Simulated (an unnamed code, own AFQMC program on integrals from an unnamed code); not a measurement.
# GeH2O (singlet): quantum Monte Carlo beside coupled cluster at scale of all distances = 1.319, cc-pVDZ

How near does AFQMC come to the top of the ladder for GeH2O (singlet)?

Program: unnamed code, Gaussian basis, and an in-house AFQMC program on its integrals; all values are calculated. Level of theory: cc-pVDZ, frozen cores. These are calculated values, not measurements.

Plan: PBE (unrestricted); r2SCAN (unrestricted); PBE0 (unrestricted); B3LYP (unrestricted); wB97M-V (unrestricted); B2PLYP (unrestricted); CCSD(T) on RHF; CCSDT(Q) on RHF; Phaseless AFQMC, CISD trial on RHF; Phaseless AFQMC, single-determinant trial on RHF; UHF; CCSD(T) on UHF; CCSDT(Q) on UHF; Phaseless AFQMC, CISD trial on UHF; Phaseless AFQMC, single-determinant trial on UHF.

12 further runs of the same task are left out: 2 for a known fault of the program, 10 that didn't finish.

## (1) The geometry

The geometry derives from a PBE0/def2-TZVP stationary point (not a proven minimum). All distances are scaled together. No spin-orbit coupling is included. The filled d shell of Ge may be among the frozen orbitals whatever the setting's name suggests; the logs give the count.

4 atoms, charge 0, spin multiplicity 1.

Atoms are counted from 1 here; the program's logs count them from 0.

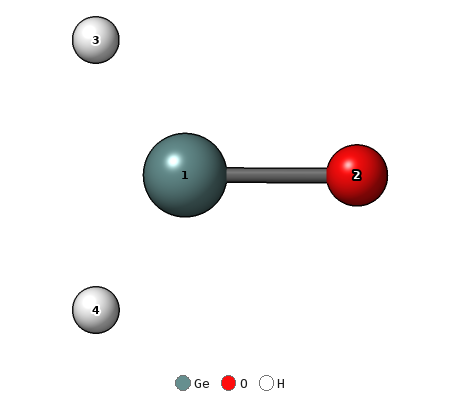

The structure; germanium teal, oxygen red, hydrogen white; atoms are numbered from 1 in the order of the file.

Geometry (Å):

```mol
GeH2O
  3D, bonds by distance, orders not assigned

  4  1  0  0  0  0  0  0  0  0999 V2000
    0.0000    0.0000    0.3551 Ge  0  0
    0.0000    0.0000   -1.7979 O   0  0
    0.0000    1.6970    1.4750 H   0  0
    0.0000   -1.6970    1.4750 H   0  0
  1  2  8  0
M  END
```

## (2) PBE (unrestricted)

Input file in.yaml:

```yaml
crystal:
  periodic: [false, false, false]
  atoms:
    - {symbol: Ge, position_ang: [0.000000, 0.000000, 0.355066]}
    - {symbol: O, position_ang: [0.000000, 0.000000, -1.797911]}
    - {symbol: H, position_ang: [0.000000, 1.697032, 1.475049]}
    - {symbol: H, position_ang: [0.000000, -1.697032, 1.475049]}
basis:
  gaussian: {orbitals: cc-pVDZ}
magnetization: {spin_polarized: true, initial_magnetization: 0}
hamiltonian: {xc: {name: PBE}}
output: {orbitals: {seedname: orbitals}}
```

Command:

```console
$ dft run in.yaml --threads 1 --pin off --events-out ev --progress --plain --max-ram 1382MiB
```

The log of the run:

```text
Functional definition: PBE
  name "PBE"
  cite "Perdew, Burke & Ernzerhof, Phys. Rev. Lett. 77, 3865 (1996) doi:10.1103/PhysRevLett.77.3865"
  parent pbe
  parameter kappa = 0.804
  parameter beta = 0.06672455060314922
  exchange = pbe_x(kappa = kappa, mu = beta*pi^2/3)
  correlation = pbe_c(beta = beta)
626 factors; their error is unknown
mean field evaluation 1: about -58566.0818 eV, gradient 5.4e1 eV
mean field evaluation 2: about -58264.4727 eV, gradient 1.6e2 eV
mean field evaluation 4: about -58580.7157 eV, gradient 5.6e0 eV
mean field evaluation 8: about -58580.7160 eV, gradient 5.6e0 eV
mean field evaluation 16: about -58580.9661 eV, gradient 1.1e-5 eV
mean field evaluation 32: about -58580.9699 eV, gradient 5.0e-5 eV
mean field evaluation 64: about -58579.4822 eV, gradient 1.4e-2 eV
mean field evaluation 96: about -58580.3612 eV, gradient 1.9e0 eV
mean field evaluation 128: about -58565.0173 eV, gradient 4.0e1 eV
mean field evaluation 160: about -58580.5619 eV, gradient 2.3e0 eV
mean field -58580.96986059 eV, -2152.8109347693 hartree, gradient 6.5e-6 eV, S^2 0.103776; 18 other end points of the search recorded, 0 dependent functions left out
reference -58580.96988895 eV, -2152.8109358112 hartree; 21, 21 occupied and 30, 30 virtual orbitals, 626 factors
Total energy: -58580.96988895 eV, -2152.8109358112 hartree
```

It took 12 s on 1 thread of Intel Xeon Platinum 8488C (Sapphire Rapids), shared host.

From the report: ⟨S²⟩ of the determinant 0.104 (pure singlet: 0.00).

## (3) r2SCAN (unrestricted)

Edit in.yaml of step 2 so:

```diff
@@ -10,3 +10,2 @@
 magnetization: {spin_polarized: true, initial_magnetization: 0}
-hamiltonian: {xc: {name: PBE}}
-output: {orbitals: {seedname: orbitals}}
+hamiltonian: {xc: {name: r2SCAN}}
```

The command is unchanged.

The log of the run, shortened:

```text
Functional definition: r2SCAN
  name "r2SCAN"
  cite "Furness, Kaplan, Ning, Perdew & Sun, J. Phys. Chem. Lett. 11, 8208 (2020) doi:10.1021/acs.jpclett.0c02405"
  cite "Furness, Kaplan, Ning, Perdew & Sun, J. Phys. Chem. Lett. 11, 9248 (2020) doi:10.1021/acs.jpclett.0c03077"
  parent r2scan
[...]
626 factors; their error is unknown
[...]
mean field -58589.80289928 eV, -2153.1355429539 hartree, gradient 1.3e-5 eV, S^2 0.425670; 22 other end points of the search recorded, 0 dependent functions left out
reference -58589.80290878 eV, -2153.1355433028 hartree; 21, 21 occupied and 30, 30 virtual orbitals, 626 factors
Total energy: -58589.80290878 eV, -2153.1355433028 hartree
```

Wall time 41 s (1 thread of Intel Xeon Platinum 8488C (Sapphire Rapids), shared host).

From the report: ⟨S²⟩ of the determinant 0.426 (pure singlet: 0.00).

## (4) PBE0 (unrestricted)

Edit in.yaml of step 3 so:

```diff
@@ -10,2 +10,3 @@
 magnetization: {spin_polarized: true, initial_magnetization: 0}
-hamiltonian: {xc: {name: r2SCAN}}
+hamiltonian: {xc: {name: PBE0}}
+output: {orbitals: {seedname: orbitals}}
```

Same command.

The log of the run, shortened:

```text
Functional definition: PBE0
  name "PBE0"
  cite "Adamo & Barone, J. Chem. Phys. 110, 6158 (1999) doi:10.1063/1.478522"
  cite "Perdew, Burke & Ernzerhof, Phys. Rev. Lett. 77, 3865 (1996) doi:10.1103/PhysRevLett.77.3865"
  parent pbe
[...]
544 factors; integrals over basis functions are off by at most 1.2e-3 eV
[...]
mean field -58581.47699052 eV, -2152.8295714504 hartree, gradient 3.3e-6 eV, S^2 0.448575; 8 other end points of the search recorded, 0 dependent functions left out
reference -58581.47701263 eV, -2152.8295722629 hartree; 21, 21 occupied and 30, 30 virtual orbitals, 544 factors
Total energy: -58581.47701263 eV, -2152.8295722629 hartree
```

It took 9.5 s on 1 thread of Intel Xeon Platinum 8488C (Sapphire Rapids), shared host.

From the report: ⟨S²⟩ of the determinant 0.449 (pure singlet: 0.00).

## (5) B3LYP (unrestricted)

Edit in.yaml of step 4 so:

```diff
@@ -10,3 +10,2 @@
 magnetization: {spin_polarized: true, initial_magnetization: 0}
-hamiltonian: {xc: {name: PBE0}}
-output: {orbitals: {seedname: orbitals}}
+hamiltonian: {xc: {name: B3LYP}}
```

Launched as before.

The log of the run, shortened:

```text
Functional definition: B3LYP
  name "B3LYP"
  cite "Stephens, Devlin, Chabalowski & Frisch, J. Phys. Chem. 98, 11623 (1994) doi:10.1021/j100096a001"
  cite "Becke, Phys. Rev. A 38, 3098 (1988) doi:10.1103/PhysRevA.38.3098"
  cite "Lee, Yang & Parr, Phys. Rev. B 37, 785 (1988) doi:10.1103/PhysRevB.37.785"
  cite "Vosko, Wilk & Nusair, Can. J. Phys. 58, 1200 (1980) doi:10.1139/p80-159"
[...]
544 factors; integrals over basis functions are off by at most 1.2e-3 eV
[...]
mean field -58592.48395198 eV, -2153.2340698231 hartree, gradient 6.7e-6 eV, S^2 0.256589; 8 other end points of the search recorded, 0 dependent functions left out
reference -58592.48415648 eV, -2153.2340773384 hartree; 21, 21 occupied and 30, 30 virtual orbitals, 544 factors
Total energy: -58592.48415648 eV, -2153.2340773384 hartree
```

Run time: 7.5 s. Hardware: 1 thread of Intel Xeon Platinum 8488C (Sapphire Rapids), shared host.

From the report: ⟨S²⟩ of the determinant 0.257 (pure singlet: 0.00).

## (6) wB97M-V (unrestricted)

Edit in.yaml of step 5 so:

```diff
@@ -10,2 +10,3 @@
 magnetization: {spin_polarized: true, initial_magnetization: 0}
-hamiltonian: {xc: {name: B3LYP}}
+hamiltonian: {xc: {name: wB97M-V}}
+output: {orbitals: {seedname: orbitals}}
```

Launched as before.

The log of the run, shortened:

```text
Functional definition: wB97M-V
  name "wB97M-V"
  cite "Mardirossian & Head-Gordon, J. Chem. Phys. 144, 214110 (2016) doi:10.1063/1.4952647"
  cite "Becke, J. Chem. Phys. 107, 8554 (1997) doi:10.1063/1.475007"
  cite "Vydrov & Van Voorhis, J. Chem. Phys. 133, 244103 (2010) doi:10.1063/1.3521275"
  # Of w^i u^j: cxij and so on, Table III.
[...]
  gx(w, u) = 1 - cx + cx01*u + cx10*w
  gss(w, u) = css00 + css04*u^4 + css10*w + css20*w^2 + css43*w^4*u^3
  gos(w, u) = cos00 + cos10*w + (cos20 + cos21*u)*w^2 + (cos60 + cos61*u)*w^6
[...]
      + integral(e_c_pw_mod_opposite_spin*gos(b97_w_opposite, b97_u_opposite)) + vv10(b, c)
544 factors; integrals over basis functions are off by at most 1.2e-3 eV
147 factors; integrals over basis functions are off by at most 9.9e-6 eV
[...]
mean field -58586.60344732 eV, -2153.0179652631 hartree, gradient 3.8e-6 eV, S^2 0.229798; 5 other end points of the search recorded, 0 dependent functions left out
reference -58586.60348043 eV, -2153.0179664795 hartree; 21, 21 occupied and 30, 30 virtual orbitals, 544 factors
Total energy: -58586.60348043 eV, -2153.0179664795 hartree
```

Wall time 18 s (1 thread of Intel Xeon Platinum 8488C (Sapphire Rapids), shared host); peak memory 0.25 GiB.

From the report: ⟨S²⟩ of the determinant 0.230 (pure singlet: 0.00).

## (7) B2PLYP (unrestricted)

Edit in.yaml of step 6 so:

```diff
@@ -10,3 +10,3 @@
 magnetization: {spin_polarized: true, initial_magnetization: 0}
-hamiltonian: {xc: {name: wB97M-V}}
-output: {orbitals: {seedname: orbitals}}
+hamiltonian: {xc: {name: B2PLYP}}
+correlation: {electrons: outside_noble_gas}
```

Launched as before.

The log of the run, shortened:

```text
Functional definition: B2PLYP
  name "B2PLYP"
  cite "Grimme, J. Chem. Phys. 124, 034108 (2006) doi:10.1063/1.2148954"
  cite "Becke, Phys. Rev. A 38, 3098 (1988) doi:10.1103/PhysRevA.38.3098"
  cite "Lee, Yang & Parr, Phys. Rev. B 37, 785 (1988) doi:10.1103/PhysRevB.37.785"
[...]
544 factors; integrals over basis functions are off by at most 1.2e-3 eV
[...]
mean field -58575.06534620 eV, -2152.5939478677 hartree, gradient 2.8e-6 eV, S^2 1.044394; 14 other end points of the search recorded, 0 dependent functions left out
15 core orbitals not correlated: weight in the atoms' cores, before any rotation towards them, 0.999 or more for the frozen orbitals, at most 0.001 for the correlated occupied ones
reference -58575.06547862 eV, -2152.5939527339 hartree; 6, 6 occupied and 30, 30 virtual orbitals, 544 factors
second order -9.02986473 eV of doubles, -0.00000000 eV of singles
Total energy: -58577.50354210 eV, -2152.6835499141 hartree
```

It took 27 s on 1 thread of Intel Xeon Platinum 8488C (Sapphire Rapids), shared host.

From the report: ⟨S²⟩ of the determinant 1.044 (pure singlet: 0.00). The determinant is far from a pure spin state, so its energy mixes those of several spin states (harmless only where they are near-degenerate, as at dissociation).

## (8) CCSD(T) on RHF

Edit in.yaml of step 7 so:

```diff
@@ -9,4 +9,3 @@
   gaussian: {orbitals: cc-pVDZ}
-magnetization: {spin_polarized: true, initial_magnetization: 0}
-hamiltonian: {xc: {name: B2PLYP}}
-correlation: {electrons: outside_noble_gas}
+magnetization: {spin_polarized: false}
+correlation: {method: ccsd_t, electrons: outside_noble_gas, hamiltonian_folder: ham}
```

The command is unchanged.

The log of the run, shortened:

```text
Functional definition: HF
  name "HF"
  cite "Fock, Z. Phys. 61, 126 (1930) doi:10.1007/BF01340294"
  parent pbe
[...]
544 factors; integrals over basis functions are off by at most 1.2e-3 eV
[...]
mean field -58534.48667168 eV, -2151.1027090841 hartree, gradient 2.7e-6 eV, S^2 0.000000; 7 other end points of the search recorded, 0 dependent functions left out; unrestricted orbitals would lower it
[...]
determinant -58534.48667168 eV, -2151.1027090841 hartree, with singles and doubles -58543.60314939 eV, -2151.4377334605 hartree
determinant -58527.57852197 eV, -2150.8488392650 hartree, with singles and doubles -58535.99985392 eV, -2151.1583175059 hartree
determinant -58519.83720881 eV, -2150.5643512535 hartree, with no singles and doubles
unrestricted determinant -58535.88980291 eV, -2151.1542732059 hartree, S^2 1.7274
15 core orbitals not correlated: weight in the atoms' cores, before any rotation towards them, 1.000 or more for the frozen orbitals, at most 0.000 for the correlated occupied ones
reference -58534.48667168 eV, -2151.1027090841 hartree; 6, 6 occupied and 30, 30 virtual orbitals, 544 factors
second order -7.63655916 eV of doubles, -0.00000000 eV of singles
cycle   1  -9.12483768 eV  change   -8.4e-3 eV  update   1.6e-2
[...]
cycle  13  -9.18186623 eV  change   -4.2e-6 eV  update   2.2e-6
perturbative correction -0.70964906 eV, -0.0260791220 hartree
Total energy: -58544.37818697 eV, -2151.4662155663 hartree
```

Wall time 14 s (1 thread of Intel Xeon Platinum 8488C (Sapphire Rapids), shared host).

From the report: correlation -9.8915 eV; T1 0.117; largest double amplitude 0.14.

This run also writes the integrals to the folder ham.

## (9) CCSDT(Q) on RHF

Edit in.yaml of step 8 so:

```diff
@@ -10,2 +10,2 @@
 magnetization: {spin_polarized: false}
-correlation: {method: ccsd_t, electrons: outside_noble_gas, hamiltonian_folder: ham}
+correlation: {method: ccsdt_q, electrons: outside_noble_gas}
```

Launched as before.

The log of the run, shortened:

```text
Functional definition: HF
  name "HF"
  cite "Fock, Z. Phys. 61, 126 (1930) doi:10.1007/BF01340294"
  parent pbe
[...]
949 factors; integrals over basis functions are off by at most 1.6e-7 eV
[...]
mean field -58534.48678559 eV, -2151.1027132702 hartree, gradient 2.4e-6 eV, S^2 0.000000; 7 other end points of the search recorded, 0 dependent functions left out; unrestricted orbitals would lower it
[...]
determinant -58534.48678559 eV, -2151.1027132702 hartree, with singles and doubles -58543.60327878 eV, -2151.4377382156 hartree
determinant -58527.57865761 eV, -2150.8488442496 hartree, with singles and doubles -58535.99987034 eV, -2151.1583181093 hartree
determinant -58519.83738655 eV, -2150.5643577852 hartree, with no singles and doubles
unrestricted determinant -58535.88992606 eV, -2151.1542777313 hartree, S^2 1.7274
15 core orbitals not correlated: weight in the atoms' cores, before any rotation towards them, 1.000 or more for the frozen orbitals, at most 0.000 for the correlated occupied ones
reference -58534.48678559 eV, -2151.1027132702 hartree; 6, 6 occupied and 30, 30 virtual orbitals, 949 factors
second order -7.63663818 eV of doubles, -0.00000000 eV of singles
cycle   1  -7.88442883 eV  change   -2.5e-1 eV  update   2.0e-1
[...]
cycle  27  -9.92102216 eV  change   -8.1e-8 eV  update   1.1e-6
perturbative correction -0.34303739 eV, -0.0126063914 hartree
WARN: the results are in doubt because among natural orbitals full CI differs from the method by +0.122 eV
Total energy: -58544.75084514 eV, -2151.4799105015 hartree
In doubt: among natural orbitals full CI differs from the method by +0.122 eV
```

Run time: 26 s. Hardware: 1 thread of Intel Xeon Platinum 8488C (Sapphire Rapids), shared host.

From the report: correlation -10.2641 eV; T1 0.137; largest double amplitude 0.24. The program marks this result as in doubt; its last lines say why.

## (10) Phaseless AFQMC, CISD trial on RHF

It reads the integrals that the CCSD(T) run on this determinant wrote.

Command:

```console
$ afqmc ham --method phaseless --trial cisd --walkers 60 --populations 1 --least-time 40 --time-step 0.005 --steps-per-block 50 --equilibration-blocks 40 --max-blocks 300 --target-error 0.00084 --factor-cut 1e-05 --seed 4202 --release-times 0.24,0.51,0.99,1.62,2.4 --release-step 0.03 --release-every 4 --taylor-order 6
```

The log of the run:

```text
orbitals 36  electrons 6 6  factors 256 of 544
reference energy -2151.10270908 Eh
CCSD correlation -0.33742728 Eh in 19 cycles, weight of the determinant in the CISD state 0.5950
energy of the start -2151.440136 Eh
 block  time / (1/Eh)  mean weight  energy / Eh
     1     0.250  0.9974  -2151.434822
     2     0.500  0.9988  -2151.435870
     3     0.750  1.0003  -2151.442000
     4     1.000  0.9989  -2151.439779
     5     1.250  0.9981  -2151.445657
     6     1.500  1.0018  -2151.445391
     7     1.750  1.0009  -2151.440806
     8     2.000  0.9970  -2151.441109
     9     2.250  0.9975  -2151.447503
    10     2.500  1.0025  -2151.448528
    17     4.250  1.0002  -2151.456068
    25     6.250  0.9949  -2151.465332
    33     8.250  0.9984  -2151.450702
    41    10.250  0.9990  -2151.488542
    49    12.250  0.9987  -2151.476922
    57    14.250  1.0013  -2151.450799
    65    16.250  0.9992  -2151.438789
    73    18.250  0.9979  -2151.468899
    81    20.250  0.9988  -2151.472844
    89    22.250  1.0007  -2151.456042
    97    24.250  0.9999  -2151.446850
   105    26.250  0.9993  -2151.452800
   113    28.250  1.0007  -2151.454630
   121    30.250  0.9988  -2151.477766
   129    32.250  0.9993  -2151.484993
   137    34.250  0.9970  -2151.446517
   145    36.250  1.0030  -2151.437861
   153    38.250  0.9994  -2151.452043
   161    40.250  1.0001  -2151.454180
   169    42.250  0.9977  -2151.474179
   177    44.250  1.0022  -2151.467912
   185    46.250  0.9967  -2151.454315
   193    48.250  0.9994  -2151.446567
   201    50.250  1.0012  -2151.452197
   209    52.250  1.0036  -2151.439923
   217    54.250  0.9988  -2151.495230
   225    56.250  0.9967  -2151.438016
   233    58.250  1.0007  -2151.455495
   241    60.250  1.0008  -2151.450020
   249    62.250  0.9994  -2151.465455
   257    64.250  0.9995  -2151.463745
   265    66.250  0.9985  -2151.469763
   273    68.250  0.9992  -2151.610182
   281    70.250  0.9971  -2151.469953
   289    72.250  1.0008  -2151.453264
   297    74.250  0.9984  -2151.445947
   305    76.250  0.9992  -2151.473560
   313    78.250  0.9957  -2151.443944
   321    80.250  1.0013  -2151.455660
   329    82.250  0.9996  -2151.495432
   337    84.250  0.9997  -2151.445907
blocks merged  error / Eh  count
     1  0.001250  300
     2  0.001478  150
     4  0.001799  75
     8  0.002023  37
    16  0.002008  18
    32  0.001467  9
released: time / (1/Eh)  energy / Eh  error  mean overlap
  0.24  -2151.462985  0.002854  0.9980
  0.51  -2151.463904  0.003067  1.0004
  0.99  -2151.465180  0.002780  0.9912
  1.62  -2151.465026  0.003712  1.0195
  2.40  -2151.469738  0.010815  1.0037
energy -2151.462021 +/- 0.002023 Eh
```

Energy -58544.2641 ± 0.0551 eV. Caveats: constraint bias not in the error; error above the target.

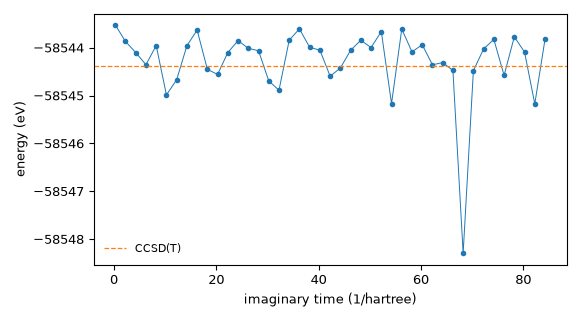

Block energies along the walk.

## (11) Phaseless AFQMC, single-determinant trial on RHF

It reads the integrals that the CCSD(T) run on this determinant wrote.

Command:

```console
$ afqmc ham --method phaseless --trial hf --walkers 120 --populations 1 --least-time 40 --time-step 0.005 --steps-per-block 20 --equilibration-blocks 160 --max-blocks 600 --target-error 0.00252 --factor-cut 1e-05 --seed 7806 --taylor-order 6
```

The log of the run:

```text
orbitals 36  electrons 6 6  factors 256 of 544
reference energy -2151.10270908 Eh
CCSD correlation -0.33742728 Eh in 19 cycles, weight of the determinant in the CISD state 0.5950
energy of the start -2151.102709 Eh
 block  time / (1/Eh)  mean weight  energy / Eh
     1     0.100  1.0011  -2151.172847
     2     0.200  1.0003  -2151.209371
     3     0.300  1.0027  -2151.262103
     4     0.400  1.0028  -2151.296900
     5     0.500  1.0013  -2151.310044
     6     0.600  1.0020  -2151.332222
     7     0.700  1.0004  -2151.357020
     8     0.800  0.9998  -2151.352653
     9     0.900  1.0033  -2151.360774
    10     1.000  1.0002  -2151.355404
    20     2.000  0.9992  -2151.358558
    39     3.900  1.0026  -2151.488616
    58     5.800  0.9991  -2151.445388
    77     7.700  0.9978  -2151.416844
    96     9.600  1.0009  -2151.481154
   115    11.500  0.9989  -2151.440087
   134    13.400  0.9993  -2151.453470
   153    15.300  1.0020  -2151.422667
   172    17.200  1.0014  -2151.437414
   191    19.100  0.9999  -2151.414904
   210    21.000  1.0011  -2151.480812
   229    22.900  0.9989  -2151.446876
   248    24.800  0.9986  -2151.440880
   267    26.700  1.0012  -2151.540701
   286    28.600  0.9972  -2151.459066
   305    30.500  0.9991  -2151.504199
   324    32.400  0.9997  -2151.453360
   343    34.300  0.9994  -2151.478387
   362    36.200  0.9962  -2151.518922
   381    38.100  0.9994  -2151.430412
   400    40.000  0.9989  -2151.432708
   419    41.900  0.9990  -2151.475625
   438    43.800  0.9984  -2151.479211
   457    45.700  0.9995  -2151.476140
   476    47.600  1.0020  -2151.534213
   495    49.500  1.0012  -2151.492990
   514    51.400  1.0023  -2151.547870
   533    53.300  0.9987  -2151.390545
   552    55.200  0.9996  -2151.411255
   571    57.100  0.9992  -2151.435932
   590    59.000  0.9970  -2151.428320
   609    60.900  1.0011  -2151.452644
   628    62.800  1.0001  -2151.532719
   647    64.700  0.9987  -2151.448163
   666    66.600  0.9998  -2151.512718
   685    68.500  0.9950  -2151.522236
   704    70.400  1.0006  -2151.499816
   723    72.300  0.9980  -2151.409982
   742    74.200  0.9987  -2151.550552
blocks merged  error / Eh  count
     1  0.001969  600
     2  0.002551  300
     4  0.003219  150
     8  0.004025  75
    16  0.004782  37
    32  0.005070  18
    64  0.006106  9
energy -2151.479391 +/- 0.005070 Eh
```

Energy -58544.7367 ± 0.1380 eV. Caveats: constraint bias not in the error; error above the target. The error still grows with block length (0.1301 to 0.1661 eV), so the bar may be too small.

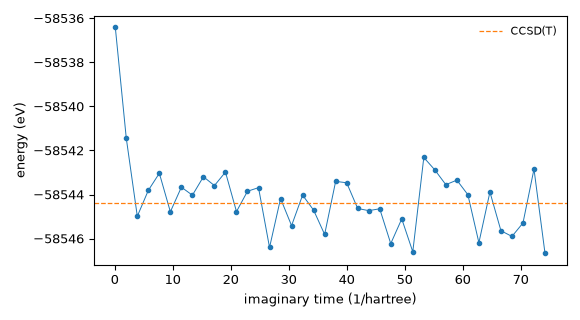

Block energies along the walk.

## (12) UHF

Edit in.yaml of step 9 so:

```diff
@@ -9,3 +9,4 @@
   gaussian: {orbitals: cc-pVDZ}
-magnetization: {spin_polarized: false}
-correlation: {method: ccsdt_q, electrons: outside_noble_gas}
+magnetization: {spin_polarized: true, initial_magnetization: 0}
+hamiltonian: {xc: hf}
+output: {orbitals: {seedname: orbitals}}
```

Command:

```console
$ dft run in.yaml --threads 1 --pin off --events-out ev --progress --plain --max-ram 1382MiB
```

The log of the run, shortened:

```text
Functional definition: HF
  name "HF"
  cite "Fock, Z. Phys. 61, 126 (1930) doi:10.1007/BF01340294"
  parent pbe
[...]
544 factors; integrals over basis functions are off by at most 1.2e-3 eV
[...]
mean field -58535.88980292 eV, -2151.1542732060 hartree, gradient 2.5e-6 eV, S^2 1.727391; 12 other end points of the search recorded, 0 dependent functions left out
reference -58535.88980292 eV, -2151.1542732060 hartree; 21, 21 occupied and 30, 30 virtual orbitals, 544 factors
Total energy: -58535.88980292 eV, -2151.1542732060 hartree
```

It took 14 s on 1 thread of Intel Xeon Platinum 8488C (Sapphire Rapids), shared host.

From the report: ⟨S²⟩ of the determinant 1.727 (pure singlet: 0.00). The determinant is far from a pure spin state, so its energy mixes those of several spin states (harmless only where they are near-degenerate, as at dissociation).

(Part 1 of 2 ends here.)
